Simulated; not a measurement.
# CrO₂: magnetic order against temperature

CrO₂ in the tetragonal space group P4₂/mnm, a = 4.421 Å and c = 2.917 Å. Classical Heisenberg spins (720 of them), simulated by Monte Carlo with exchange couplings computed with PBEsol with a Hubbard term (U − J = 3.5 eV on Cr, a chosen value on which the result depends).

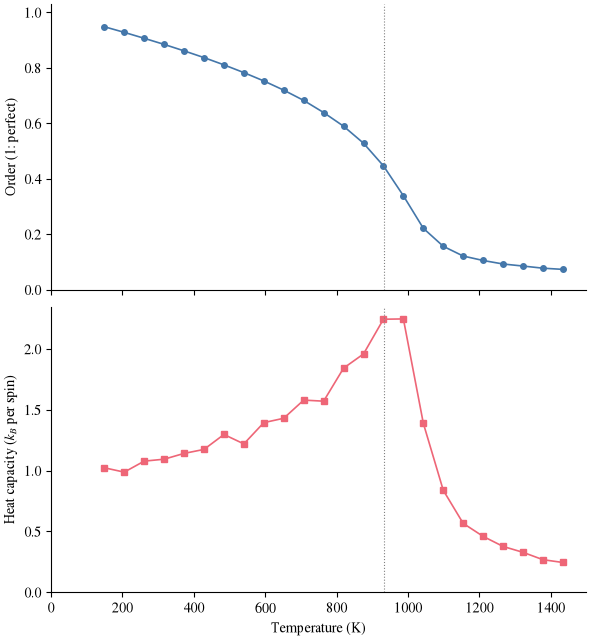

The heat capacity peaks near 934 K, where the ferromagnetic order breaks down. Mean-field theory with the same couplings puts the transition at 1255 K, about 30 % higher, because it leaves out the fluctuations of neighbouring spins. The measured transition lies at 386 K. Above the peak a little order remains because the simulated piece of crystal is finite, and the scatter of the points is statistical. Towards low temperature the heat capacity tends to one k_B per spin, not to zero: the spins are classical vectors.

The run (SCF, exchange couplings and bands, from a saved state, PBEsol+U, spin-polarised, CrO2, 6 atoms, k-mesh 8×8×10, cutoff 420 eV) took 31 min on 4 threads of Arm Neoverse V1, shared host. The earlier runs whose files it reads are not counted.
